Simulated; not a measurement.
# Vibrations at H_i in LiCl (Fm-3m)

Aim: the vibrational modes that H_i brings to LiCl (Fm-3m) at charge +1. Model: a cell of 54 host atoms with 1 H put in, relaxed beforehand.

Main program and level: unnamed code; plane-wave PAW DFT, PBE; finite-displacement force constants among the atoms nearest to a defect, the others at rest; PAW set soft_1.

## (1) Starting point

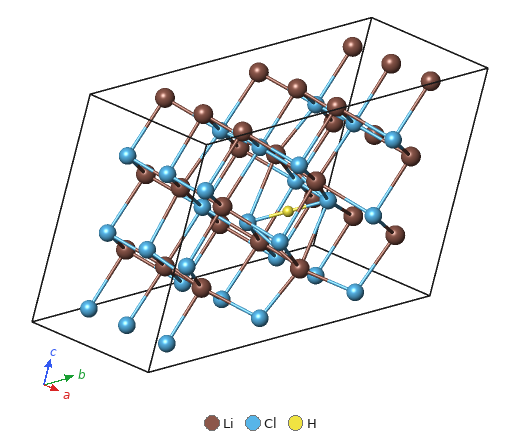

The cell as given, slightly off an axis (lithium brown, chlorine blue, hydrogen yellow).

The cell holds 55 atoms: 27 Li, 27 Cl and 1 H. Cell: a = 10.923 Å, b = 10.923 Å, c = 10.923 Å, α = 60.0°, β = 60.0°, γ = 60.0°. It derives from LiCl (space group Fm-3m). Nearest the centre at fractional (0.417, 0.583, 0.583): Cl28 at 1.11 Å, H55 at 1.28 Å, Li35 at 1.62 Å, Cl34 at 2.62 Å, Cl16 at 2.90 Å, Cl30 at 2.90 Å, Cl12 at 2.95 Å, Li33 at 2.97 Å. The cell carries charge +1.

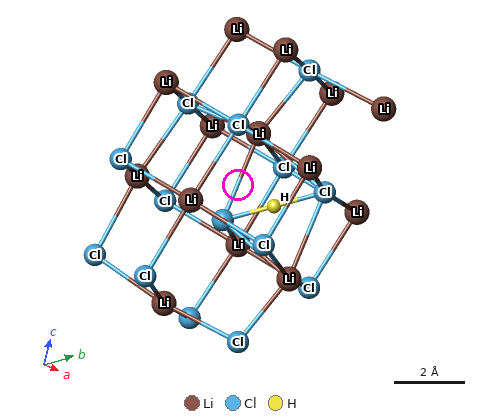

The atoms within 5 Å of the centre. A ring marks the centre wherever it is empty.

The cell's shortest repeat is 10.9 Å.

## (2) Vibrational modes, charge +1

Forces under small displacements give the force constants. A mode that lives on the defect needs only the atoms around it, at up to six displacements each.

The 5 atoms nearest to the defect's light atom are displaced in turn, the others stay at rest.

The input, phon.qp1/input.yaml:

```yaml
crystal:
  lattice:
    - [0.0, 7.72382158, 7.72382158]
    - [7.72382158, 0.0, 7.72382158]
    - [7.72382158, 7.72382158, 0.0]
  atoms:
    - { symbol: Li, position: [-0.00127173498, -0.00121704556, 0.00149479628] }
    - { symbol: Cl, position: [0.16599610608, 0.16447961261, 0.16882472575] }
    - { symbol: Li, position: [-0.00027059245, -0.00316823285, 0.33779423277] }
    - { symbol: Cl, position: [0.16966268882, 0.16030728195, 0.50389574925] }
    - { symbol: Li, position: [-0.00549510492, 0.00186428714, 0.66690486855] }
    - { symbol: Cl, position: [0.16127314575, 0.16552741832, 0.83893517505] }
    - { symbol: Li, position: [-0.00129430068, 0.33208915002, 0.00152525641] }
    - { symbol: Cl, position: [0.16664839261, 0.49759640973, 0.16941853085] }
    - { symbol: Li, position: [0.00287339328, 0.32914110532, 0.33624150977] }
    - { symbol: Cl, position: [0.1697875398, 0.49736290142, 0.50384238012] }
    - { symbol: Li, position: [-0.00233197848, 0.3341464493, 0.66521258831] }
    - { symbol: Cl, position: [0.16148614667, 0.49585180001, 0.83873429507] }
    - { symbol: Li, position: [-0.00125879188, 0.66553309916, 0.00147763714] }
    - { symbol: Cl, position: [0.16603403048, 0.831919485, 0.16881365459] }
    - { symbol: Li, position: [0.0029524483, 0.66303053883, 0.33614429174] }
    - { symbol: Cl, position: [0.16161355607, 0.83255778056, 0.50452978135] }
    - { symbol: Li, position: [-0.00547197953, 0.66800835586, 0.6668304384] }
    - { symbol: Cl, position: [0.16154951258, 0.83500211615, 0.83868883622] }
    - { symbol: Li, position: [0.33497339341, -0.00316750196, 0.00255499373] }
    - { symbol: Cl, position: [0.50110716314, 0.16032126959, 0.17243284747] }
    - { symbol: Li, position: [0.32457243321, 0.00584679156, 0.32739784637] }
    - { symbol: Cl, position: [0.49871220338, 0.1655607295, 0.50157872343] }
    - { symbol: Li, position: [0.3184871023, 0.00989319697, 0.68173734977] }
    - { symbol: Cl, position: [0.49638086645, 0.17074970597, 0.83042644772] }
    - { symbol: Li, position: [0.3334166915, 0.32915572466, 0.00567444448] }
    - { symbol: Cl, position: [0.50100294076, 0.49738068772, 0.17255590504] }
    - { symbol: Li, position: [0.33310427567, 0.33109800817, 0.33590837015] }
    - { symbol: Cl, position: [0.49865677956, 0.52312664393, 0.50157190041] }
    - { symbol: Li, position: [0.3187728205, 0.32131839258, 0.68146003189] }
    - { symbol: Cl, position: [0.49566612705, 0.49847231329, 0.83867892403] }
    - { symbol: Li, position: [0.33334078479, 0.66306300823, 0.00567427093] }
    - { symbol: Cl, position: [0.50174918862, 0.83257561329, 0.16441348507] }
    - { symbol: Li, position: [0.3247971875, 0.67332580244, 0.32760154173] }
    - { symbol: Cl, position: [0.49877868484, 0.80814369078, 0.5014499115] }
    - { symbol: Li, position: [0.29328959389, 0.66529368896, 0.70676795534] }
    - { symbol: Cl, position: [0.49633991645, 0.83363690093, 0.83055787632] }
    - { symbol: Li, position: [0.66409600672, 0.00190271496, -0.00275095064] }
    - { symbol: Cl, position: [0.83613470714, 0.16553343588, 0.16407034623] }
    - { symbol: Li, position: [0.67891015892, 0.0099105277, 0.32131217971] }
    - { symbol: Cl, position: [0.82764638071, 0.17070088428, 0.49922321848] }
    - { symbol: Li, position: [0.66434041533, -0.00014518503, 0.66716595924] }
    - { symbol: Cl, position: [0.83138377871, 0.16660218211, 0.83417547197] }
    - { symbol: Li, position: [0.66242647336, 0.33413517185, 0.00046572761] }
    - { symbol: Cl, position: [0.83595546692, 0.49588163667, 0.16426698601] }
    - { symbol: Li, position: [0.67860494742, 0.32135483139, 0.32164168998] }
    - { symbol: Cl, position: [0.83590109208, 0.49850956219, 0.49844780645] }
    - { symbol: Li, position: [0.67259692284, 0.32550327016, 0.67542348164] }
    - { symbol: Cl, position: [0.83136979237, 0.49906761693, 0.83421841963] }
    - { symbol: Li, position: [0.66401964017, 0.66801007086, -0.00264847006] }
    - { symbol: Cl, position: [0.83598286309, 0.8350409324, 0.16426146657] }
    - { symbol: Li, position: [0.70407439006, 0.66539566587, 0.29605526356] }
    - { symbol: Cl, position: [0.8277646628, 0.83363889527, 0.49913556202] }
    - { symbol: Li, position: [0.67280486224, 0.65761501423, 0.67562582207] }
    - { symbol: Cl, position: [0.83079169491, 0.83341361028, 0.83357900773] }
    - { symbol: H, position: [0.49884235244, 0.66623427388, 0.5015210415] }
  host:
    repeats: [3, 3, 3]
    atoms:
      - { symbol: Li, position: [0.0, 0.0, 0.0] }
      - { symbol: Cl, position: [0.5, 0.5, 0.5] }
total_charge: 1
basis:
  ecutwfc: 420
  xc_grid: 2
hamiltonian:
  xc: pbe
  pseudopotentials: { kind: paw, paw: { folder: soft_1 } }
kpoints:
  mp_grid: { grid: [1, 1, 1] }
scf:
  occupations: { method: fermi_dirac, width: 0.01 }
  max_iter: 60
output: {}
checkpoint:
  read: "../qp1.relax_smeared.run"
  write: "../phon.qp1.run"
  compress: false
  write_wavefunctions: false
  write_every: 100000
phonons:
  supercell: [1, 1, 1]
  displaced_sites: [27, 33, 34, 50, 54]
```

The run is started by

```
dft run input.yaml --threads 4 --pin off --max-ram 7536MiB --backend cpu --events-out ev --progress --plain --runs-dir out
```

Numbers of over 12 decimals in the logs are rounded to 6 here.

The program printed:

```text
[... repeated set-up lines and file paths are left out, and long positions are rounded to six places ...]
Engine: dft, aarch64-unknown-linux-gnu
Pseudopotentials: kind: paw
Pseudopotential: Li, paw, valence charge 3, recommended cutoff 420 eV (normal), soft_1/Li.paw
Pseudopotential: Cl, paw, valence charge 7, recommended cutoff 420 eV (normal), soft_1/Cl.paw
Pseudopotential: H, paw, valence charge 1, recommended cutoff 420 eV (normal), soft_1/H.paw
Functional definition: PBE
  parameter kappa = 0.804
  parameter beta = 0.066725
  exchange = pbe_x(kappa = kappa, mu = beta*pi^2/3)
  correlation = pbe_c(beta = beta)
Crystal: 55 atoms, lattice volume = 921.567 Å³
Basis set: ecut = 420 eV, 18053 PW (Γ), exchange–correlation on 150×150×150 points (8 copies of the dense FFT grid, shifted against one another)
Bands: 190, of which v1, the nominal top of the filled ones, is band 135 counted from 1 (134 counted from 0)
Symmetry: 1 space group operations
k-points: 1
Non-local potential: Li, projectors of the file, l = 0: 3, l = 1: 2, l = 2: 1
Non-local potential: Cl, projectors of the file, l = 0: 2, l = 1: 2, l = 2: 1
Non-local potential: H, projectors of the file, l = 0: 2, l = 1: 1
PAW form: soft (Blöchl's): semilocal exchange-correlation on the pseudo side does not see the compensation charge
PAW one-centre angular grid: Li, 110 points (default); XC on 96 Gauss nodes
PAW one-centre angular grid: Cl, 110 points (default); XC on 64 Gauss nodes
PAW one-centre angular grid: H, 110 points (default); XC on 64 Gauss nodes
Initial density: read from a saved state, or passed on in memory by an earlier SCF of this step, an earlier step, the calling program or the single point that the run made first
Stability of the state it starts from, as read at its close in the unpolarized treatment: not read negative (Ritz values of 1 − χ₀K, real part plus size of imaginary part, from 1.0 to 1.8, by its mixing steps under no symmetry)
Initial wavefunctions: those read from a saved state, or passed on in memory by an earlier step or the calling program
Functional: x = pbe(κ = 0.804, μ = 0.219515), c = pbe(β = 0.066725)
iter 1 solved again at ethr=1.35e-12 eV; its pass at ethr=3.10e-3 eV (dr2=3.64e-9 eV) is discarded
SCF iter   1: F=—  HF=-34788.824539 eV  |F-HF|=—  |Δ(HF+E_count)|=         —  Δρ=6.35e-7  dr2=3.65e-9  ethr=1.35e-12  ⟨swp⟩=2.0  Hψ=529  notcnv=0
preconditioner: auto → Resta (q_TF=auto, 2.223 Å⁻¹)  ε∞=2.9  [insulator: Δε(μ)=5.705 eV  Ē_g=12.902 eV  σ=0.010 eV  W_gap=1.00  n_scr=168 (ndim 8)  ℏωp=18.0 eV  f_vac=0.000  D(μ)=0.00/eV (n_scr^D=0)  ε∞_Penn≈2.9]
SCF iter   2: F=—  HF=-34788.824539 eV  |F-HF|=—  |Δ(HF+E_count)|=   2.35e-9  Δρ=3.77e-7  dr2=1.30e-9  ethr=1.35e-12  ⟨swp⟩=2.0  Hψ=229  notcnv=0
SCF iter   3: F=—  HF=-34788.824539 eV  |F-HF|=—  |Δ(HF+E_count)|=   1.78e-9  Δρ=6.89e-8  dr2=6.60e-11  ethr=1.00e-12  ⟨swp⟩=2.0  Hψ=260  notcnv=0
SCF iter   4: F=-34788.824539 eV  HF=-34788.824539 eV  |F-HF|=0.00e0  |Δ(HF+E_count)|=  5.82e-11  Δρ=1.58e-8  dr2=3.98e-12  ethr=1.00e-12  ⟨swp⟩=4.0  Hψ=545  notcnv=0
SCF 1 converged in 4 iterations: F = -34788.824539 eV  dr2 = 3.98e-12
[...]
SCF 2 converged in 7 iterations: F = -34788.824537 eV  dr2 = 1.00e-12
[...]
SCF 3 converged in 6 iterations: F = -34788.824525 eV  dr2 = 2.03e-12
[...]
SCF 4 converged in 7 iterations: F = -34788.824538 eV  dr2 = 7.65e-13
[...]
SCF 5 converged in 6 iterations: F = -34788.824535 eV  dr2 = 1.98e-12
[...]
SCF 6 converged in 7 iterations: F = -34788.824524 eV  dr2 = 1.01e-12
[...]
SCF 7 converged in 6 iterations: F = -34788.824538 eV  dr2 = 2.46e-12
[...]
SCF 8 converged in 7 iterations: F = -34788.824521 eV  dr2 = 1.42e-12
[...]
SCF 9 converged in 8 iterations: F = -34788.824523 eV  dr2 = 1.68e-12
[...]
SCF 10 converged in 6 iterations: F = -34788.824536 eV  dr2 = 5.64e-12
[...]
SCF 11 converged in 7 iterations: F = -34788.824528 eV  dr2 = 3.04e-12
[...]
SCF 12 converged in 7 iterations: F = -34788.824527 eV  dr2 = 1.27e-12
[...]
SCF 13 converged in 8 iterations: F = -34788.824517 eV  dr2 = 1.80e-12
[...]
SCF 14 converged in 7 iterations: F = -34788.824542 eV  dr2 = 2.03e-12
[...]
SCF 27 converged in 6 iterations: F = -34788.824541 eV  dr2 = 2.14e-12
[...]
SCF 28 converged in 7 iterations: F = -34788.824538 eV  dr2 = 7.66e-13
[...]
SCF 29 converged in 5 iterations: F = -34788.824536 eV  dr2 = 5.22e-12
[...]
SCF 30 converged in 7 iterations: F = -34788.824535 eV  dr2 = 1.07e-12
[...]
SCF 31 converged in 5 iterations: F = -34788.824527 eV  dr2 = 5.49e-12
SCF converged after 4 iterations
Free energy (F): -34788.824539 eV
Harris-Foulkes:  -34788.824539 eV  (|F-HF|=0.00e0)
Internal energy: -34788.824539 eV  (E = F + TS)
E sigma→0 (E₀):  -34788.824539 eV
Fermi energy:    4.504312 eV
--- Per-component energies (eV) ---
  E_band       = -2812.747070
  E_kinetic    = 4599.289618
  E_local      = -8960.313572  (includes V_loc(G=0)·N_el)
  E_nonlocal   = 310.221713
  E_hartree    = 2642.987158
  E_xc         = -3169.953584
  E_vxc        = -3492.205598  (∫ρ·V_xc dr)
  E_paw        = -18450.216576  (= ΣΔE_a)
  E_vpaw       = -555.722413  (= ΣTr[D̂ρ^β])
  E_aug_tail   = 0.008901  (compensation charges beyond the density's cutoff)
  E_ewald      = -11760.848198
  E_smearing   = -0.000000  (= −TS)
  E_closure    = 0.000000  (closes the sum)
  E_deformation_potential = 11.264114  (in the stress; not in F)
  Σ components = -34788.824539   (vs F -34788.824539, Δ=0.00e0)
--- Forces (eV/Å), atoms counted from 1 ---
  atom   1  Li     0.00068160     0.00005121     0.00040290
  atom   2  Cl    -0.00168265     0.00158308    -0.00137762
  [... 9 atoms left out ...]
  atom  12  Cl    -0.00252216    -0.00019589     0.00066402
  [... 3 atoms left out ...]
  atom  16  Cl    -0.00153339     0.00240519     0.00411286
  [... 11 atoms left out ...]
  atom  28  Cl    -0.00040565     0.00148540     0.00202730
  atom  29  Li     0.00345927    -0.00022206    -0.00188959
  atom  30  Cl    -0.00349809    -0.00385510     0.00471538
  [... 2 atoms left out ...]
  atom  33  Li    -0.00058833    -0.00210616    -0.00025886
  atom  34  Cl     0.00836514     0.00111343     0.00842355
  atom  35  Li     0.00228527     0.00059862    -0.00279617
  [... 11 atoms left out ...]
  atom  47  Li     0.00010034     0.00204556     0.00014369
  [... 7 atoms left out ...]
  atom  55  H     -0.00676436    -0.00168147    -0.00876941
  max |Σ_I F_I| component: 1.48e-6 eV/Å
--- Band table (eV) ---
  k-point 0: bands = ["-42.0135", "-42.0131", "-41.9707", "-41.9704", [... 182 left out ...] "11.8691", "11.9691", "11.9768", "12.0233"]
--- Phonons: 30 displaced members + reference (amplitude 0.0025 Å, Σ member SCF iterations 205) ---
  symmetry images taken by strict's conditions (phonons.symmetry_images: auto; settled by no image being taken that strict refuses)
  force constants formed among 5 of 55 sites (Cl 27, Cl 33, Li 34, Li 50, H 54); the other 50 at rest. The modes move the named sites alone.
  the frequencies, the zero-point energy and the sums are of the block with the acoustic sum rule laid on its rows. Row sums over every site: 2.3e-4 eV/Å² at the most
  transpose residual: 5.2e-5 eV/Å²
  largest component of a force at the reference: 8.8e-3 eV/Å on a named site, 5.5e-3 eV/Å on a site at rest
  frequencies among the named sites at Γ of the cell (cm⁻¹): 67.96 107.05 113.35 116.00 121.16 160.24 161.22 288.08 288.71 306.93 331.49 342.20 727.56 943.73 962.15
  unstable modes among the named sites: 0
  frequencies as built, with no sum rule (cm⁻¹): 67.95 107.05 113.35 115.99 121.16 160.24 161.22 288.08 288.73 306.94 331.49 342.20 727.56 943.74 962.14
  zero-point energy: 0.312305 eV/cell   skipped modes (ω ≤ 0): 0
  not written: the harmonic force-constant file, the file of eigenvectors (these modes' are written with the force constants), the density of states and the dispersion, which are of every site
```

Wall time 3.3 min (4 threads of Arm Neoverse N1, shared host); peak memory 0.96 GiB.

Reading the cycles: dr2 is the Hartree energy of the density residual (eV), the measure of convergence; HF is the Harris–Foulkes estimate of the energy, which meets the free energy F at convergence.

Frequencies (cm⁻¹): 68, 107, 113, 116, 121, 160, 161, 288, 289, 307, 331, 342, 728, 944, 962.

The highest modes, neighbours within 0.3 cm⁻¹ together, with the atoms that hold the largest share of the mass-weighted motion:

```
mode (cm⁻¹)  modes   mostly on  share
        962      1         H55   0.95
        944      1         H55   0.98
        728      1         H55   0.98
        342      1  2 Cl atoms   0.92
        331      1  2 Li atoms   0.92
        307      1  2 Li atoms   1.00
        289      1  2 Li atoms   0.96
        288      1  2 Li atoms   0.98
        161      1  2 Li atoms   0.99
        160      1  2 Li atoms   1.00
        121      1  2 Cl atoms   0.98
        116      1  2 Cl atoms   1.00
```

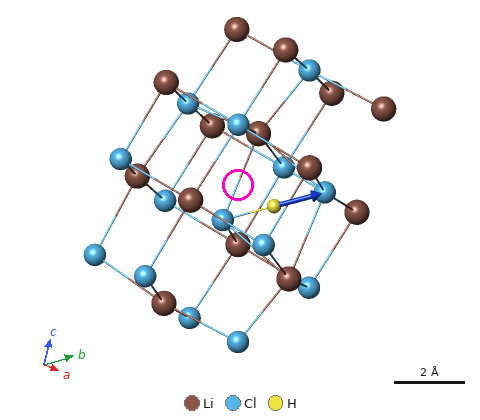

Displacements in the mode at 962 cm⁻¹; arrows are exaggerated. A ring marks the centre wherever it is empty.

The same force constants with one atom's mass changed (harmonic; one of equivalent atoms and modes; a selection: the three modes with most weight on each atom were tried, and rows pass where the shift fits the atom's share). 0.113 u is the muon, whose zero-point motion makes the harmonic value poor.

```csv
atom,mass (u),new mass (u),mode (cm⁻¹),with the new mass (cm⁻¹),old over new
Cl28,35.450,36.966,121,120,1.010
Cl28,35.450,36.966,116,115,1.010
Cl34,35.450,36.966,107,106,1.012
Cl34,35.450,36.966,68,67,1.010
H55,1.008,0.113,962,2813,0.342
H55,1.008,0.113,944,2789,0.338
H55,1.008,0.113,728,2152,0.338
H55,1.008,2.014,962,697,1.381
H55,1.008,2.014,944,675,1.398
H55,1.008,2.014,728,520,1.400
H55,1.008,3.016,962,584,1.648
H55,1.008,3.016,944,558,1.690
H55,1.008,3.016,728,429,1.696
```

## (3) Summary of results

```
atoms displaced      : 5
highest modes        : 962, 944, 728, 342 cm⁻¹
highest mode lies on : H55, share 0.95
```

**Reading.** The highest mode among the displaced atoms lies at 962 cm⁻¹, with a share of 0.95 on H55. More than 3 % above the host's highest zone-centre mode (383 cm⁻¹, from a linear-response run of the host's unit cell, which may be at another functional or a lower cutoff, so it is good to some per cent) lie 962 cm⁻¹ (H55), 944 cm⁻¹ (H55), 728 cm⁻¹ (H55). A mode above the host's spectrum can't spread into the crystal, and holding atoms can only lower the highest mode, so that one is local unless the host has higher modes off the zone centre. In the relaxed cell the nearest neighbours of H55 are Cl34 at 1.55 Å, Cl28 at 1.56 Å and Li51 at 2.24 Å. Deuterium moves the 962 cm⁻¹ mode to 697 cm⁻¹, a ratio of 1.381 against √2 = 1.414 for a hydrogen on a fixed wall. Limits: harmonic modes at zero temperature, the far atoms held, one cell of 55 atoms sampled at the zone centre, and PBE's own bond lengths, which move frequencies by a few per cent.

[Logs are printed without paths, hosts, clocks, repeated set-up lines and the standing remarks that a program may print on its own settings, such as how far it seeks lower states.]

[Hosts, paths, dates, database ids (printed as entryN), source tags and the programs' standing remarks are cut or masked in the printed files.]

[For some hosts the program warned that the k-mesh of the response run may be too coarse for force constants and the static dielectric constant; such warnings are not shown here.]
